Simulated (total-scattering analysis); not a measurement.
# Thermal motion in the rock-salt solid solution (Mn₀.₅₂,Sr₀.₄₈)O

512 atoms of the rock-salt solid solution (Mn₀.₅₂,Sr₀.₄₈)O were heated step by step at zero pressure. The method: classical molecular dynamics, Morse and Coulomb pair potential with partial charges (Pedone, Malavasi, Menziani, Cormack and Segre, J. Phys. Chem. B 110, 11780 (2006)). On the left stands the X-ray G(r) at four temperatures, each an average over 5.2 ps, on the right the mean square displacement along one direction. The runs at 1430 and 1760 K are left out, neither a sound crystal nor a full liquid.

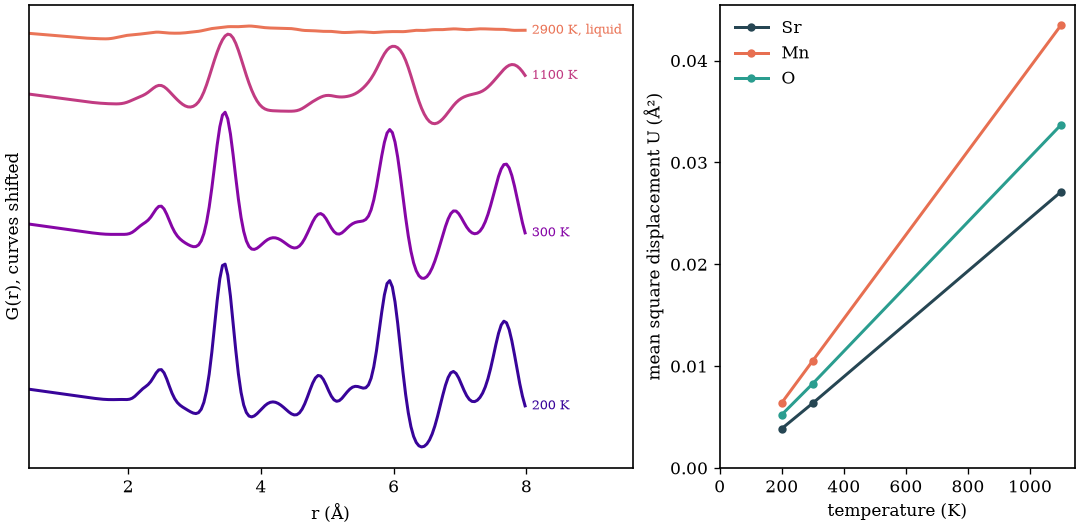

The peaks of G(r) are the distances between atoms; small ripples between them can come from the limited range of Q. Heating makes them wider and lower, since every atom swings further: U of O grows from 0.0052 Å² at 200 K to 0.034 Å² at 1100 K. Over that range T rises 5.5-fold and U between 6.4-fold (O) and 7.0-fold (Sr), more than in proportion, since the vibrations aren't quite harmonic. The motion is classical, so U goes to zero with the temperature; real atoms keep their zero-point motion. The crystal still holds at 1100 K, and the run at 2900 K is liquid. A periodic crystal has no surface where melting could begin and overheats, so these runs only say that the potential's melting point lies below 2900 K.

Unless a measurement is named, the values are calculated.

The run (LAMMPS, dynamics of 58076 steps in all, Sr61Mn67O128, 512 atoms) took 2.5 min on 1 thread of Arm Neoverse V1, shared host.
